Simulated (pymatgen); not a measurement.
# X-ray and neutron powder patterns of Be₅Au

Be₅Au (space group F4̄3m, No. 216), with a = 6.097 Å. The two patterns below are simulations from the same structure, for Cu Kα radiation (1.5418 Å) and neutrons of 1.594 Å (without magnetic scattering). The axis d doesn’t depend on the wavelength, so lines of the same planes stand at the same place.

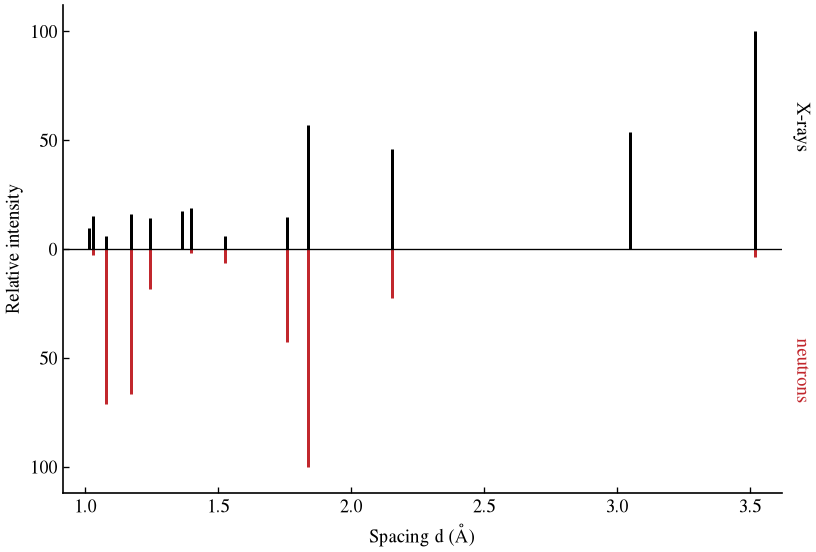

In the range that both cover, (111) (d = 3.520 Å) is the strongest line with X-rays and (311) (d = 1.838 Å) with neutrons. (440) goes from 6 % with X-rays to 71 % with neutrons. (111) goes from 100 % with X-rays to 4 % with neutrons. X-rays scatter from electrons, so Au with 79 of them outweighs Be with 4, and the atoms' scattering falls off towards small d. Neutrons scatter from nuclei, without such a fall-off, and with scattering lengths that have nothing to do with the number of electrons: 7.6 fm for Au and 7.8 fm for Be. The X-ray pattern was computed with B factors of 0.6 to 1.0 Å², the neutron pattern with the atoms at rest. Both patterns are scaled to their strongest line in the range shown; lines under about 0.5 % are missing.

Run times and hardware (pymatgen, Be5Au), all on 1 thread of Arm Neoverse V2, shared host:

| run | wall time |
| --- | --- |
| X-ray powder pattern | 1.4 s |
| neutron powder pattern | 1.4 s |
